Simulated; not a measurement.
# B₂F₂H₆N₂: one molecule under many settings

How do the results and run time of B₂F₂H₆N₂ respond when the settings are drawn wide?

Method: the settings change from run to run; program: unnamed code, Gaussian basis.

## Step 1: The relaxed structure

The geometry comes from an earlier relaxation with PBE0-D4 in a triple-zeta def2 set; it is a stationary point, not always the lowest conformer.

SMILES `F[B@H-]1[NH2+][B@@H-](F)[NH2+]1`, 12 atoms, charge 0, spin multiplicity 1.

Atoms are counted from 1 here; the program's logs count them from 0.

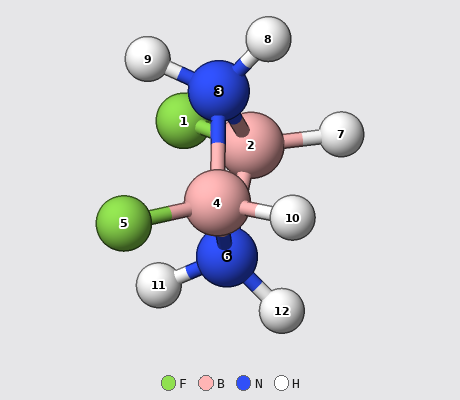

The structure; fluorine green, boron pink, nitrogen blue, hydrogen white; atoms are numbered from 1 in the order of the file.

## Step 2: B3LYP5/def2-mTZVPP

Options: unrestricted orbitals, a point charge of 1.00 e beside it, the search for lower states set to light.

in.yaml

```yaml
crystal:
  periodic: [false, false, false]
  atoms:
    - {symbol: F, position_ang: [-1.656578, -0.706547, 1.256484]}
    - {symbol: B, position_ang: [-0.334821, -0.466732, 0.955436]}
    - {symbol: N, position_ang: [0.047920, -1.036010, -0.487423]}
    - {symbol: B, position_ang: [0.545641, 0.434262, -0.865527]}
    - {symbol: F, position_ang: [-0.083761, 0.903054, -1.996585]}
    - {symbol: N, position_ang: [-0.112068, 1.035830, 0.460363]}
    - {symbol: H, position_ang: [0.471628, -0.787749, 1.793345]}
    - {symbol: H, position_ang: [0.733936, -1.776517, -0.522078]}
    - {symbol: H, position_ang: [-0.768253, -1.318104, -1.021671]}
    - {symbol: H, position_ang: [1.748952, 0.519387, -0.848515]}
    - {symbol: H, position_ang: [-0.987054, 1.516679, 0.275138]}
    - {symbol: H, position_ang: [0.471258, 1.627148, 1.035034]}
basis:
  gaussian: {orbitals: def2-mTZVPP, point_charges: [{charge: 1.00, position_ang: [6.586, 0.548, -0.272]}]}
magnetization: {spin_polarized: true, initial_magnetization: 0}
hamiltonian: {xc: {name: B3LYP5}}
scf: {lower_state_search: light}
```

On the command line:

```sh
$ dft run in.yaml --threads 4 --pin off --events-out ev --progress --plain --max-ram 10444MiB
```

Log:

```text
Functional definition: B3LYP5
  name "B3LYP5"
  cite "Stephens, Devlin, Chabalowski & Frisch, J. Phys. Chem. 98, 11623 (1994) doi:10.1021/j100096a001"
  cite "Becke, Phys. Rev. A 38, 3098 (1988) doi:10.1103/PhysRevA.38.3098"
  cite "Lee, Yang & Parr, Phys. Rev. B 37, 785 (1988) doi:10.1103/PhysRevB.37.785"
  cite "Vosko, Wilk & Nusair, Can. J. Phys. 58, 1200 (1980) doi:10.1139/p80-159"
  parameter a0 = 0.2
  parameter ax = 0.72
  parameter ac = 0.81
  exchange = (1 - a0 - ax)*slater_x + ax*b88_x + a0*exact_x
  correlation = (1 - ac)*vwn5_c + ac*lyp_c
1308 factors; their error is unknown
mean field evaluation 1: about -9859.2383 eV, gradient 5.5e1 eV
mean field evaluation 2: about -9850.0039 eV, gradient 7.4e1 eV
mean field evaluation 4: about -9869.6543 eV, gradient 9.6e-1 eV
mean field evaluation 8: about -9869.6655 eV, gradient 1.5e-1 eV
mean field evaluation 16: about -9869.6656 eV, gradient 6.2e-5 eV
mean field -9869.66559600 eV, -362.7035207534 hartree, gradient 6.2e-5 eV, S^2 0.000000; 0 other end points of the search recorded, 0 dependent functions left out
reference -9869.66585199 eV, -362.7035301607 hartree; 24, 24 occupied and 140, 140 virtual orbitals, 1308 factors
Total energy: -9869.66585199 eV, -362.7035301607 hartree
```

It took 3.3 s on 4 threads of Arm Neoverse V1, shared host.

⟨S²⟩ 0.000.

## Step 3: B97M-V/cc-pVTZ

Options: charge +1, multiplicity 2, relativity set to scalar.

Changes to in.yaml since step 2:

```diff
@@ -16,5 +16,6 @@
 basis:
-  gaussian: {orbitals: def2-mTZVPP, point_charges: [{charge: 1.00, position_ang: [6.586, 0.548, -0.272]}]}
-magnetization: {spin_polarized: true, initial_magnetization: 0}
-hamiltonian: {xc: {name: B3LYP5}}
-scf: {lower_state_search: light}
+  gaussian: {orbitals: cc-pVTZ}
+total_charge: 1
+magnetization: {spin_polarized: true, initial_magnetization: 1}
+hamiltonian: {xc: {name: B97M-V}, pseudopotentials: {relativity: scalar}}
+output: {forces: true}
```

Same command.

Log, cut to the lines that bear on the results:

```text
Functional definition: B97M-V
  name "B97M-V"
  cite "Mardirossian & Head-Gordon, J. Chem. Phys. 142, 074111 (2015) doi:10.1063/1.4907719"
  cite "Becke, J. Chem. Phys. 107, 8554 (1997) doi:10.1063/1.475007"
  cite "Vydrov & Van Voorhis, J. Chem. Phys. 133, 244103 (2010) doi:10.1063/1.3521275"
  # Of w^i u^j: cxij and so on, Table III.
[...]
  gx(w, u) = cx00 + cx01*u + cx02*u^2 + (cx10 + cx11*u)*w
  gss(w, u) = css00 + css02*u^2 + css10*w + (css32*w^3 + css42*w^4)*u^2
  gos(w, u) = cos00 + cos01*u + cos03*u^3 + cos10*w + cos32*w^3*u^2
[...]
      + integral(e_c_pw_mod_opposite_spin*gos(b97_w_opposite, b97_u_opposite)) + vv10(b, c)
1426 factors; their error is unknown
[...]
mean field -9868.15054470 eV, -362.6478436451 hartree, gradient 4.1e-5 eV, S^2 0.752599; 2 other end points of the search recorded, 0 dependent functions left out
[...]
Atom 2 at     0.047920    -1.036010    -0.487423 Å, force     0.651928    -0.584484     0.026118 eV/Å
Atom 3 at     0.545641     0.434262    -0.865527 Å, force    -2.120241     0.336010    -1.092534 eV/Å
Atom 4 at    -0.083761     0.903054    -1.996585 Å, force     0.814044    -0.559641     1.360956 eV/Å
Atom 5 at    -0.112068     1.035830     0.460363 Å, force     0.573831     0.440561     0.495234 eV/Å
Atom 6 at     0.471628    -0.787749     1.793345 Å, force     0.393865    -0.080506     0.242471 eV/Å
Atom 7 at     0.733936    -1.776517    -0.522078 Å, force    -0.049575    -0.076205    -0.061818 eV/Å
Atom 8 at    -0.768253    -1.318104    -1.021671 Å, force     0.004330    -0.118625    -0.056470 eV/Å
Atom 9 at     1.748952     0.519387    -0.848515 Å, force     0.453975    -0.018978     0.118291 eV/Å
Atom 10 at    -0.987054     1.516679     0.275138 Å, force    -0.014251     0.119429     0.052439 eV/Å
Atom 11 at     0.471258     1.627148     1.035034 Å, force    -0.062628     0.089715     0.013954 eV/Å
Dipole moment:     0.533962    -0.062654     0.227154 e Å
```

It took 73 s on 4 threads of Arm Neoverse V1, shared host; peak memory 1.1 GiB.

Largest force 2.409 eV/Å, ⟨S²⟩ 0.753.

## Step 4: B3LYP/aug-cc-pVDZ

This run has charge -1, multiplicity 2, atoms shaken by 0.03 Å, D3(BJ) with three-body dispersion, high accuracy.

in.yaml

```yaml
crystal:
  periodic: [false, false, false]
  atoms:
    - {symbol: F, position_ang: [-1.637989, -0.688059, 1.301984]}
    - {symbol: B, position_ang: [-0.353965, -0.487704, 0.930505]}
    - {symbol: N, position_ang: [0.065098, -1.036171, -0.495287]}
    - {symbol: B, position_ang: [0.515086, 0.404904, -0.887296]}
    - {symbol: F, position_ang: [-0.082134, 0.933708, -1.997034]}
    - {symbol: N, position_ang: [-0.162595, 1.005090, 0.443344]}
    - {symbol: H, position_ang: [0.457791, -0.798973, 1.815009]}
    - {symbol: H, position_ang: [0.734384, -1.804792, -0.540186]}
    - {symbol: H, position_ang: [-0.760822, -1.332149, -0.990173]}
    - {symbol: H, position_ang: [1.775142, 0.500542, -0.872300]}
    - {symbol: H, position_ang: [-0.983075, 1.440505, 0.275565]}
    - {symbol: H, position_ang: [0.475272, 1.645808, 1.046886]}
basis:
  gaussian: {orbitals: aug-cc-pVDZ}
total_charge: -1
magnetization: {spin_polarized: true, initial_magnetization: 1}
hamiltonian: {xc: {name: B3LYP}, dispersion: d3bjatm}
accuracy: high
output: {forces: true}
```

Same command.

Log, cut to the lines that bear on the results:

```text
Functional definition: B3LYP
  name "B3LYP"
  cite "Stephens, Devlin, Chabalowski & Frisch, J. Phys. Chem. 98, 11623 (1994) doi:10.1021/j100096a001"
  cite "Becke, Phys. Rev. A 38, 3098 (1988) doi:10.1103/PhysRevA.38.3098"
  cite "Lee, Yang & Parr, Phys. Rev. B 37, 785 (1988) doi:10.1103/PhysRevB.37.785"
  cite "Vosko, Wilk & Nusair, Can. J. Phys. 58, 1200 (1980) doi:10.1139/p80-159"
[...]
3837 factors; integrals over basis functions are off by at most 3.2e-9 eV
[...]
mean field -9870.89449487 eV, -362.7486819538 hartree, gradient 6.3e-8 eV, S^2 0.750099; 10 other end points of the search recorded, 0 dependent functions left out
[...]
reference -9870.89452406 eV, -362.7486830268 hartree; 25, 24 occupied and 167, 168 virtual orbitals, 3837 factors
Total energy: -9871.29677411 eV, -362.7634654433 hartree
[...]
Atom 2 at     0.065098    -1.036171    -0.495287 Å, force    -0.362078    -0.579313     0.068936 eV/Å
Atom 3 at     0.515086     0.404904    -0.887296 Å, force     1.835743     0.440260     1.065949 eV/Å
Atom 4 at    -0.082134     0.933708    -1.997034 Å, force    -0.614528     0.238675    -1.221933 eV/Å
Atom 5 at    -0.162595     1.005090     0.443344 Å, force     5.259077    -0.505361     1.695012 eV/Å
Atom 6 at     0.457791    -0.798973     1.815009 Å, force    -0.211491     0.093791    -0.510944 eV/Å
Atom 7 at     0.734384    -1.804792    -0.540186 Å, force     0.199573    -0.102503    -0.011464 eV/Å
Atom 8 at    -0.760822    -1.332149    -0.990173 Å, force    -0.483339    -0.246459    -0.467041 eV/Å
Atom 9 at     1.775142     0.500542    -0.872300 Å, force    -0.978497    -0.027235     0.047257 eV/Å
Atom 10 at    -0.983075     1.440505     0.275565 Å, force    -3.528404     2.054862    -0.675553 eV/Å
Atom 11 at     0.475272     1.645808     1.046886 Å, force    -1.364281    -1.128187    -1.112132 eV/Å
Dipole moment:    -0.470700     0.211851    -0.132826 e Å
```

Run time: 86 s. Hardware: 4 threads of Arm Neoverse V1, shared host; peak memory 1.7 GiB.

Largest force 5.549 eV/Å, ⟨S²⟩ 0.750.

## Step 5: B3LYP5/def2-TZVPD

This run has a grid of angular degree 23, high accuracy.

in.yaml

```yaml
crystal:
  periodic: [false, false, false]
  atoms:
    - {symbol: F, position_ang: [-1.656578, -0.706547, 1.256484]}
    - {symbol: B, position_ang: [-0.334821, -0.466732, 0.955436]}
    - {symbol: N, position_ang: [0.047920, -1.036010, -0.487423]}
    - {symbol: B, position_ang: [0.545641, 0.434262, -0.865527]}
    - {symbol: F, position_ang: [-0.083761, 0.903054, -1.996585]}
    - {symbol: N, position_ang: [-0.112068, 1.035830, 0.460363]}
    - {symbol: H, position_ang: [0.471628, -0.787749, 1.793345]}
    - {symbol: H, position_ang: [0.733936, -1.776517, -0.522078]}
    - {symbol: H, position_ang: [-0.768253, -1.318104, -1.021671]}
    - {symbol: H, position_ang: [1.748952, 0.519387, -0.848515]}
    - {symbol: H, position_ang: [-0.987054, 1.516679, 0.275138]}
    - {symbol: H, position_ang: [0.471258, 1.627148, 1.035034]}
basis:
  gaussian: {orbitals: def2-TZVPD, final_grid: {core_spheres: 8, valence_spheres: 7, degree: 23}}
hamiltonian: {xc: {name: B3LYP5}}
accuracy: high
```

Same command.

Log, cut to the lines that bear on the results:

```text
Functional definition: B3LYP5
  name "B3LYP5"
  cite "Stephens, Devlin, Chabalowski & Frisch, J. Phys. Chem. 98, 11623 (1994) doi:10.1021/j100096a001"
  cite "Becke, Phys. Rev. A 38, 3098 (1988) doi:10.1103/PhysRevA.38.3098"
  cite "Lee, Yang & Parr, Phys. Rev. B 37, 785 (1988) doi:10.1103/PhysRevB.37.785"
  cite "Vosko, Wilk & Nusair, Can. J. Phys. 58, 1200 (1980) doi:10.1139/p80-159"
[...]
4631 factors; integrals over basis functions are off by at most 3.9e-9 eV
[...]
mean field -9869.90277429 eV, -362.7122368948 hartree, gradient 1.2e-8 eV, S^2 0.000000; 0 other end points of the search recorded, 0 dependent functions left out
reference -9869.90282318 eV, -362.7122386915 hartree; 24, 24 occupied and 258, 258 virtual orbitals, 4631 factors
Total energy: -9869.90282318 eV, -362.7122386915 hartree
```

Run time: 18 s. Hardware: 4 threads of Arm Neoverse V1, shared host; peak memory 2.5 GiB.

## Step 6: revPBE/aug-pcseg-2

Changes to in.yaml since step 5:

```diff
@@ -16,4 +16,3 @@
 basis:
-  gaussian: {orbitals: def2-TZVPD, final_grid: {core_spheres: 8, valence_spheres: 7, degree: 23}}
-hamiltonian: {xc: {name: B3LYP5}}
-accuracy: high
+  gaussian: {orbitals: aug-pcseg-2}
+hamiltonian: {xc: {name: revPBE}}
```

The command is unchanged.

Log:

```text
Functional definition: revPBE
  name "revPBE"
  cite "Zhang & Yang, Phys. Rev. Lett. 80, 890 (1998) doi:10.1103/PhysRevLett.80.890"
  cite "Perdew, Burke & Ernzerhof, Phys. Rev. Lett. 77, 3865 (1996) doi:10.1103/PhysRevLett.77.3865"
  parameter kappa = 1.245
  parameter beta = 0.06672455060314922
  exchange = pbe_x(kappa = kappa, mu = beta*pi^2/3)
  correlation = pbe_c(beta = beta)
1524 factors; their error is unknown
mean field evaluation 1: about -9855.2213 eV, gradient 9.2e1 eV
mean field evaluation 2: about -9816.2045 eV, gradient 1.6e2 eV
mean field evaluation 4: about -9870.8233 eV, gradient 1.0e1 eV
mean field evaluation 8: about -9870.9736 eV, gradient 2.0e-1 eV
mean field evaluation 16: about -9870.9094 eV, gradient 2.6e-4 eV
mean field -9870.90939695 eV, -362.7492295951 hartree, gradient 8.7e-6 eV, S^2 0.000000; 0 other end points of the search recorded, 0 dependent functions left out
reference -9870.90948342 eV, -362.7492327728 hartree; 24, 24 occupied and 390, 390 virtual orbitals, 1524 factors
Total energy: -9870.90948342 eV, -362.7492327728 hartree
```

Run time: 6 s. Hardware: 4 threads of Arm Neoverse V1, shared host; peak memory 0.78 GiB.

(Part 1 of 2 ends here.)
